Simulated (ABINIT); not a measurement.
# Quasiparticle gap of CaF2 (Fluorite) in ABINIT, part 2 of 3

How does a plane-wave GW calculation on CaF2 (Fluorite) run from the first input to the gap?

ABINIT 10.8.3; PBE and many-body steps on it, plane waves. Known limits of the many-body steps: not at the basis limit; coarse k mesh.

So far. Step 2 (Ground state): The gap is indirect, with the least direct gap 0.25 eV higher.

## (3) Bands along the symmetry lines

Level of this step: DFT, PBE, plane waves, norm-conserving pseudopotentials (ABINIT).

Levels along a band path, at the cheap level, show where the edges lie and whether the meshes to come will hold them.

run.abi

```
acell 3*1.0 Angstrom
rprim 
  -0.000000000000 2.731000000000 2.731000000000
  2.731000000000 0.000000000000 2.731000000000
  2.731000000000 2.731000000000 -0.000000000000
ntypat 2
znucl 20 9
natom 3
typat 1 2 2
xred 
  0.000000000000 0.000000000000 0.000000000000
  0.250000000000 0.250000000000 0.250000000000
  0.750000000000 0.750000000000 0.750000000000
pp_dirpath "pseudos"
pseudos "Ca.upf, F.upf"
ecut 36
iscf -2
irdden 1
kptopt 0
nkpt 50
kpt 
  0.00000000 0.00000000 0.00000000
  0.06250000 0.00000000 0.06250000
  0.12500000 0.00000000 0.12500000
  0.18750000 0.00000000 0.18750000
  0.25000000 0.00000000 0.25000000
  0.31250000 0.00000000 0.31250000
  0.37500000 0.00000000 0.37500000
  0.43750000 0.00000000 0.43750000
  0.50000000 0.00000000 0.50000000
  0.51562500 0.03125000 0.51562500
  0.53125000 0.06250000 0.53125000
  0.54687500 0.09375000 0.54687500
  0.56250000 0.12500000 0.56250000
  0.57812500 0.15625000 0.57812500
  0.59375000 0.18750000 0.59375000
  0.60937500 0.21875000 0.60937500
  0.62500000 0.25000000 0.62500000
  0.37500000 0.37500000 0.75000000
  0.32812500 0.32812500 0.65625000
  0.28125000 0.28125000 0.56250000
  0.23437500 0.23437500 0.46875000
  0.18750000 0.18750000 0.37500000
  0.14062500 0.14062500 0.28125000
  0.09375000 0.09375000 0.18750000
  0.04687500 0.04687500 0.09375000
  0.00000000 0.00000000 0.00000000
  0.06250000 0.06250000 0.06250000
  0.12500000 0.12500000 0.12500000
  0.18750000 0.18750000 0.18750000
  0.25000000 0.25000000 0.25000000
  0.31250000 0.31250000 0.31250000
  0.37500000 0.37500000 0.37500000
  0.43750000 0.43750000 0.43750000
  0.50000000 0.50000000 0.50000000
  0.50000000 0.46875000 0.53125000
  0.50000000 0.43750000 0.56250000
  0.50000000 0.40625000 0.59375000
  0.50000000 0.37500000 0.62500000
  0.50000000 0.34375000 0.65625000
  0.50000000 0.31250000 0.68750000
  0.50000000 0.28125000 0.71875000
  0.50000000 0.25000000 0.75000000
  0.50000000 0.21875000 0.71875000
  0.50000000 0.18750000 0.68750000
  0.50000000 0.15625000 0.65625000
  0.50000000 0.12500000 0.62500000
  0.50000000 0.09375000 0.59375000
  0.50000000 0.06250000 0.56250000
  0.50000000 0.03125000 0.53125000
  0.50000000 0.00000000 0.50000000
istwfk *1
nband 19
nbdbuf 2
tolwfr 1e-08
nstep 40
prtwf 0
prtvol 0
indata_prefix "in"
outdata_prefix "out"
tmpdata_prefix "tmp"
```

Command:

```console
$ OMP_NUM_THREADS=1 mpirun -n 4 abinit run.abi > log
```

Numbers of over 12 decimals in the logs are rounded to 6 here.

The program printed:

```text
.Version 10.8.3 of ABINIT. v10.8.2 released Aug 2026.

 Symmetries : space group Fm -3 m (#225); Bravais cF (face-center cubic)
[... echo of the input left out ...]
== DATASET  1 ==================================================================
-   mpi_nproc: 4, omp_nthreads: 1 (-1 if OMP is not activated)

--- !DatasetInfo
iteration_state: {dtset: 1, }
dimensions: {natom: 3, nkpt: 50, mband: 19, nsppol: 1, nspinor: 1, nspden: 1, mpw: 2874, }
cutoff_energies: {ecut:  36.0, pawecutdg:  -1.0, }
electrons: {nelect:   2.40000000E+01, charge:   0.00000000E+00, occopt:   1.00000000E+00, tsmear:   1.00000000E-02, }

 Real(R)+Recip(G) space primitive vectors, cartesian coordinates (Bohr,Bohr^-1):
 R(1)=  0.0000000  5.1608420  5.1608420  G(1)= -0.0968834  0.0968834  0.0968834
 R(2)=  5.1608420  0.0000000  5.1608420  G(2)=  0.0968834 -0.0968834  0.0968834
 R(3)=  5.1608420  5.1608420  0.0000000  G(3)=  0.0968834  0.0968834 -0.0968834
 Unit cell volume ucvol=  2.7491073E+02 bohr^3
 Angles (23,13,12)=  6.00000000E+01  6.00000000E+01  6.00000000E+01 degrees

 getcut: wavevector=  0.0000  0.0000  0.0000  ngfft=  40  40  40
         ecut(hartree)=     36.000   => boxcut(ratio)=   2.02912

--- Pseudopotential description ------------------------------------------------
- Ca Generated using ONCVPSP code by D. R. Hamann
- 20.00000  10.00000  171031                  znucl, zion, pspdat
12 -101130 2 -1 1766                          pspcod,pspxc,lmax,lloc,mmax
     nproj     2     2     2
  pspatm : epsatm=   12.33471919
         --- l  ekb(1:nproj) -->
             0   10.063789    0.972391
             1    3.049878    0.471799
             2   -3.406671   -1.078890
 pspatm: atomic psp has been read  and splines computed

- F Generated using ONCVPSP code by D. R. Hamann
-  9.00000   7.00000  171031                  znucl, zion, pspdat
12 -101130 2 -1 832                           pspcod,pspxc,lmax,lloc,mmax
     nproj     2     2     1
  pspatm : epsatm=    4.87625608
         --- l  ekb(1:nproj) -->
[...]
2   -2.441503
 pspatm: atomic psp has been read  and splines computed

--------------------------------------------------------------------------------

================================================================================
 prteigrs : about to open file out_EIG
 Non-SCF case, kpt    1 (  0.00000  0.00000  0.00000), residuals and eigenvalues=
  1.90E-09  6.74E-09  7.42E-09  1.22E-09  2.24E-09  4.17E-09  2.64E-09  3.02E-09
  2.39E-09  3.12E-09  6.04E-09  6.53E-09  9.95E-10  5.94E-09  8.03E-09  9.79E-09
[...]
-1.2797E+00 -6.8522E-01 -6.5691E-01 -5.7890E-01 -5.7890E-01 -5.7890E-01
 -3.2367E-02 -3.2367E-02 -3.2367E-02  3.5160E-02  3.5160E-02  3.5160E-02
  3.1390E-01  3.8217E-01  3.8217E-01  4.5720E-01  4.5720E-01  4.5720E-01
  6.6866E-01
 Non-SCF case, kpt    2 (  0.06250  0.00000  0.06250), residuals and eigenvalues=
  7.73E-09  6.58E-09  4.58E-09  1.60E-09  7.62E-09  2.50E-09  1.93E-09  3.07E-09
[...]
6.6486E-01
 Non-SCF case, kpt    3 (  0.12500  0.00000  0.12500), residuals and eigenvalues=
[...]
6.5618E-01
[...]
Non-SCF case, kpt   49 (  0.50000  0.03125  0.53125), residuals and eigenvalues=
[...]
5.8984E-01
 Non-SCF case, kpt   50 (  0.50000  0.00000  0.50000), residuals and eigenvalues=
[...]
-5.4144E-02 -1.5724E-02 -1.5724E-02  3.1282E-02  3.1282E-02  4.4449E-02
  3.4376E-01  3.9508E-01  4.1553E-01  4.4421E-01  4.4421E-01  5.3467E-01
  5.9030E-01

--- !ResultsGS
iteration_state: {dtset: 1, }
comment   : Summary of ground state results
lattice_vectors:
- [ -0.0000000,   5.1608420,   5.1608420, ]
- [  5.1608420,   0.0000000,   5.1608420, ]
- [  5.1608420,   5.1608420,  -0.0000000, ]
lattice_lengths: [   7.29853,    7.29853,    7.29853, ]
lattice_angles: [ 60.000,  60.000,  60.000, ] # degrees, (23, 13, 12)
lattice_volume:   2.7491073E+02
convergence: {deltae:  0.000E+00, res2:  0.000E+00, residm:  9.965E-09, diffor:  0.000E+00, }
etotal    :  -8.82847361E+01
entropy   :   0.00000000E+00
fermie    :   4.44485800E-02
cartesian_stress_tensor: null
pressure_GPa: null
xred      :
- [  0.0000E+00,   0.0000E+00,   0.0000E+00, Ca]
- [  2.5000E-01,   2.5000E-01,   2.5000E-01,  F]
- [  7.5000E-01,   7.5000E-01,   7.5000E-01,  F]
cartesian_forces: null
force_length_stats: {min: null, max: null, mean: null, }

 Integrated electronic density in atomic spheres:
 ------------------------------------------------
 Atom  Sphere_radius  Integrated_density
[...]
================================================================================

 ----iterations are completed or convergence reached----

 Mean square residual over all n,k,spin=   51.124E-10; max=  99.648E-10
 reduced coordinates (array xred) for    3 atoms
[...]
cartesian coordinates (angstrom) at end:
    1      0.000000     0.000000     0.000000
    2      1.365500     1.365500     1.365500
    3      4.096500     4.096500     4.096500
 length scales=  1.889726125908  1.889726125908  1.889726125908 bohr
              =  1.000000000000  1.000000000000  1.000000000000 angstroms
 prteigrs : about to open file out_EIG
 Eigenvalues (hartree) for nkpt=  50  k points:
 kpt#   1, nband= 19, wtk=  1.00000, kpt=  0.0000  0.0000  0.0000 (reduced coord)
[...]
kpt#   2, nband= 19, wtk=  1.00000, kpt=  0.0625  0.0000  0.0625 (reduced coord)
[...]
kpt#   3, nband= 19, wtk=  1.00000, kpt=  0.1250  0.0000  0.1250 (reduced coord)
[...]
kpt#  49, nband= 19, wtk=  1.00000, kpt=  0.5000  0.0313  0.5313 (reduced coord)
[...]
0.44424    0.53686    0.58984
 kpt#  50, nband= 19, wtk=  1.00000, kpt=  0.5000  0.0000  0.5000 (reduced coord)
  -1.27807   -0.69775   -0.66805   -0.58268   -0.58268   -0.55409   -0.05414   -0.01572
  -0.01572    0.03128    0.03128    0.04445    0.34376    0.39508    0.41553    0.44421
   0.44421    0.53467    0.59030

== END DATASET(S) ==============================================================
================================================================================

 -outvars: echo values of variables after computation  --------
            nband          19
             nkpt          50
          spgroup         225
 [... the other variables as echoed above ...]

 Calculation completed.
```

Wall time 13 s (4 MPI ranks of Intel Xeon 6975P-C (Granite Rapids), shared host); peak memory 0.31 GiB.

This step gave:

* gap: 7.332 eV
* k of the valence top: 0.5, 0, 0.5
* k of the conduction bottom: 0, 0, 0
* least direct gap: 7.585 eV

The gap is 7.332 eV, as in the run before at this level.

The electronic bands at the labelled points (eV, zero at the top of the highest filled band):

| point | band 9 | band 10 | band 11 | band 12 | band 13 | band 14 | band 15 | band 16 |
| --- | --- | --- | --- | --- | --- | --- | --- | --- |
| Γ | -2.09 | -0.25 | -0.25 | -0.25 | 7.33 | 9.19 | 9.19 | 11.23 |
| X | -1.64 | -0.36 | -0.36 | 0.00 | 8.14 | 9.54 | 10.10 | 10.88 |
| U | -1.49 | -0.64 | -0.44 | -0.10 | 8.40 | 9.73 | 9.83 | 10.36 |
| jump to K | -1.49 | -0.64 | -0.44 | -0.10 | 8.40 | 9.73 | 9.83 | 10.36 |
| Γ | -2.09 | -0.25 | -0.25 | -0.25 | 7.33 | 9.19 | 9.19 | 11.23 |
| L | -1.28 | -1.23 | -0.83 | -0.83 | 9.40 | 9.40 | 9.77 | 10.77 |
| W | -1.03 | -1.03 | -0.27 | -0.09 | 8.47 | 9.76 | 9.95 | 9.95 |
| X | -1.64 | -0.36 | -0.36 | 0.00 | 8.14 | 9.54 | 10.10 | 10.88 |

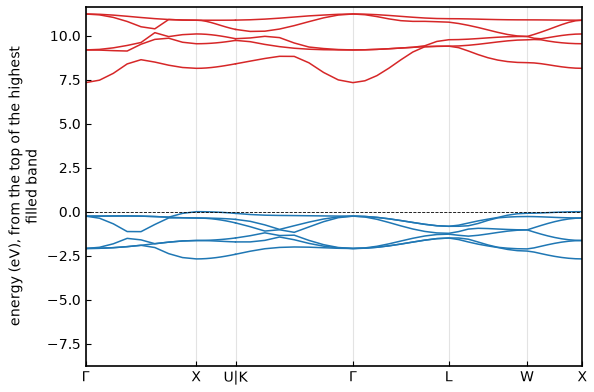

Electronic bands along the path; lines of filled and empty bands in two colours.

## (4) Empty states on the mesh, 4×4×4 mesh, 86 bands

The sums over transitions need many empty states on a uniform mesh; this step solves for them.

run.abi

```
acell 3*1.0 Angstrom
rprim 
  -0.000000000000 2.731000000000 2.731000000000
  2.731000000000 0.000000000000 2.731000000000
  2.731000000000 2.731000000000 -0.000000000000
ntypat 2
znucl 20 9
natom 3
typat 1 2 2
xred 
  0.000000000000 0.000000000000 0.000000000000
  0.250000000000 0.250000000000 0.250000000000
  0.750000000000 0.750000000000 0.750000000000
pp_dirpath "pseudos"
pseudos "Ca.upf, F.upf"
ecut 36
ngkpt 4 4 4
nshiftk 1
shiftk 0 0 0
kptopt 1
chksymbreak 0
irdden 1
istwfk *1
nband 86
prtvol 0
optdriver 6
gwr_task "HDIAGO"
paral_kgb 0
occopt 1
indata_prefix "in"
outdata_prefix "out"
tmpdata_prefix "tmp"
```

The program printed:

```text
[banner, memory and clock lines left out]
.Version 10.8.3 of ABINIT. v10.8.2 released Aug 2026.

 Symmetries : space group Fm -3 m (#225); Bravais cF (face-center cubic)
[... echo of the input left out ...]
== DATASET  1 ==================================================================
-   mpi_nproc: 4, omp_nthreads: 1 (-1 if OMP is not activated)

--- !DatasetInfo
iteration_state: {dtset: 1, }
dimensions: {natom: 3, nkpt: 8, mband: 86, nsppol: 1, nspinor: 1, nspden: 1, mpw: 2874, }
cutoff_energies: {ecut:  36.0, pawecutdg:  -1.0, }
electrons: {nelect:   2.40000000E+01, charge:   0.00000000E+00, occopt:   1.00000000E+00, tsmear:   1.00000000E-02, }

.Using double precision arithmetic; gwpc =  8

- Reading GS density from: in_DEN

--- Pseudopotential description ------------------------------------------------
- Ca Generated using ONCVPSP code by D. R. Hamann
- 20.00000  10.00000  171031                  znucl, zion, pspdat
12 -101130 2 -1 1766                          pspcod,pspxc,lmax,lloc,mmax
     nproj     2     2     2
  pspatm : epsatm=   12.33471919
         --- l  ekb(1:nproj) -->
             0   10.063789    0.972391
             1    3.049878    0.471799
             2   -3.406671   -1.078890
 pspatm: atomic psp has been read  and splines computed

- F Generated using ONCVPSP code by D. R. Hamann
-  9.00000   7.00000  171031                  znucl, zion, pspdat
12 -101130 2 -1 832                           pspcod,pspxc,lmax,lloc,mmax
     nproj     2     2     1
  pspatm : epsatm=    4.87625608
         --- l  ekb(1:nproj) -->
             0    6.519403    1.070094
             1   -3.955629   -1.291931
             2   -2.441503
 pspatm: atomic psp has been read  and splines computed

   5.30093553E+02                                ecore*ucvol(ha*bohr**3)

 Total charge density [el/Bohr^3]
)     Maximum=    1.4530E+00  at reduced coord.    0.7500    0.7750    0.8000
)     Minimum=    9.0567E-04  at reduced coord.    0.5000    0.5000    0.5000
   Integrated=    2.4000E+01

 === KS gaps after direct diagonalization ===
 Indirect band gap semiconductor
 Fundamental gap:     7.332 (eV)
   VBM:     1.210 (eV) at k: [ 5.0000E-01,  5.0000E-01,  0.0000E+00]
   CBM:     8.542 (eV) at k: [ 0.0000E+00,  0.0000E+00,  0.0000E+00]
 Direct gap:         7.585 (eV) at k: [ 0.0000E+00,  0.0000E+00,  0.0000E+00]

== END DATASET(S) ==============================================================

 -outvars: echo values of variables after computation  --------
           etotal      0.0000000000E+00
            nband          86
             nkpt           8
          spgroup         225
 [... the other variables as echoed above ...]

 Calculation completed.
```

Wall time 32 s (4 MPI ranks); peak memory 2 GiB; 1.9 min of CPU time.

Numbers from this step:

- gap: 7.332 eV
- k of the valence top: 0.5, 0.5, 0
- k of the conduction bottom: 0, 0, 0
- least direct gap: 7.585 eV
- k points computed: 8
- lowest point of the top converged band, above the valence top: 73.7226 eV

On this mesh the gap is 7.332 eV.

## (5) Screening, 4×4×4 mesh, 78 bands, screening to 136.1 eV

The RPA dielectric matrix is built and inverted for each q.

This step: RPA screening on PBE, plane waves, norm-conserving pseudopotentials.

Edit run.abi of step 4 so:

```diff
@@ -21,10 +21,11 @@
 chksymbreak 0
-irdden 1
 istwfk *1
-nband 86
-prtvol 0
-optdriver 6
-gwr_task "HDIAGO"
-paral_kgb 0
 occopt 1
+irdwfk 1
+optdriver 3
+nband 78
+ecuteps 5
+inclvkb 2
+awtr 1
+symchi 1
 indata_prefix "in"
```

The program printed:

```text
.Version 10.8.3 of ABINIT. v10.8.2 released Aug 2026.

 Symmetries : space group Fm -3 m (#225); Bravais cF (face-center cubic)
[... echo of the input left out ...]
== DATASET  1 ==================================================================
-   mpi_nproc: 4, omp_nthreads: 1 (-1 if OMP is not activated)

--- !DatasetInfo
iteration_state: {dtset: 1, }
dimensions: {natom: 3, nkpt: 8, mband: 78, nsppol: 1, nspinor: 1, nspden: 1, mpw: 2874, }
cutoff_energies: {ecut:  36.0, pawecutdg:  -1.0, }
electrons: {nelect:   2.40000000E+01, charge:   0.00000000E+00, occopt:   1.00000000E+00, tsmear:   1.00000000E-02, }

 SCREENING: Calculation of the susceptibility and dielectric matrices

 Based on a program developped by R.W. Godby, V. Olevano, G. Onida, and L. Reining.
 Incorporated in ABINIT by V. Olevano, G.-M. Rignanese, and M. Torrent.
.Using double precision arithmetic ; gwpc =  8

[... cell and pseudopotentials left out ...]
--------------------------------------------------------------------------------

 ==== K-mesh for the wavefunctions ====
 Number of points in the irreducible wedge :     8
[... list of points left out ...]
 Together with 48 symmetry operations and time-reversal symmetry
 yields    64 points in the full Brillouin Zone.

 ==== Q-mesh for the screening function ====
 Number of points in the irreducible wedge :     8
[... list of points left out ...]
 Together with 48 symmetry operations and time-reversal symmetry
 yields    64 points in the full Brillouin Zone.

 setmesh: FFT mesh size selected  =    27x   27x   27
          total number of points  =        19683

 vcoul_init : cutoff-mode = AUXILIARY_FUNCTION
 q-points for optical limit:   1
     1)      0.000010    0.000020    0.000030

- screening: taking advantage of time-reversal symmetry
- Maximum band index for partially occupied states nbvw = 12
- Remaining bands to be divided among processors   nbcw = 66
- Number of bands treated by each node ~16

 Number of electrons calculated from density =   24.0000; Expected =   24.0000
 average of density, n =  0.087301
 r_s =    1.3984
 omega_plasma =   28.5013 [eV]

 calculating chi0 at frequencies [eV] :
  1    0.000000E+00    0.000000E+00
  2    0.000000E+00    2.850135E+01

--------------------------------------------------------------------------------
  q-point number  1        q = ( 0.000000, 0.000000, 0.000000) [r.l.u.]
--------------------------------------------------------------------------------
[... chi0 elements left out ...]
 For q-point:  0.000010 0.000020 0.000030
  dielectric constant =   2.1787
  dielectric constant without local fields =   2.3551

  Average fulfillment of the sum rule on Im[epsilon] for q-point    1 :     54.89  [%]
[... wings left out ...]
  q-point number  2        q = ( 0.250000, 0.000000, 0.000000) [r.l.u.]
--------------------------------------------------------------------------------
[... chi0 elements left out ...]
  Average fulfillment of the sum rule on Im[epsilon] for q-point    2 :     66.72  [%]

 [... 6 further q-points ...]
```

Wall time 18 s (4 MPI ranks); peak memory 0.68 GiB; 65 s of CPU time.

This step gave:

| Quantity | Value |
| --- | --- |
| ε∞ with local fields, on this mesh, along the program's q direction | 2.179 |
| the same without local fields | 2.355 |
| plasma frequency | 28.50 eV |
| plane waves in the screening matrix | 137 |

Local fields lower ε∞ by 7 %. On a Γ-centred mesh this coarse the value itself is usually too large, while a short band sum pulls it down.

(Part 2 of 3 ends here.)

[Paths, hosts, dates, memory and timing lines, banners, echoed tables and standing remarks are left out of the program output.]

[Logs are printed without paths, hosts, clocks, repeated set-up lines and the standing remarks that a program may print on its own settings, such as how far it seeks lower states.]

[Runs of the session that timed out or met a known fault of the program may be left out.]

[Hosts, paths, dates, database ids (printed as entryN), source tags and the programs' standing remarks are cut or masked in the printed files.]

[G0W0 gaps are taken among the corrected bands and points alone; a level outside them can change the order at an edge.]

[Where the unnamed code stands beside ABINIT at settings called matched, ABINIT's density can come from a denser mesh and the files from another edition; pairs whose starting gaps differed by over 0.03 eV were left out, so agreement reads better than it is.]
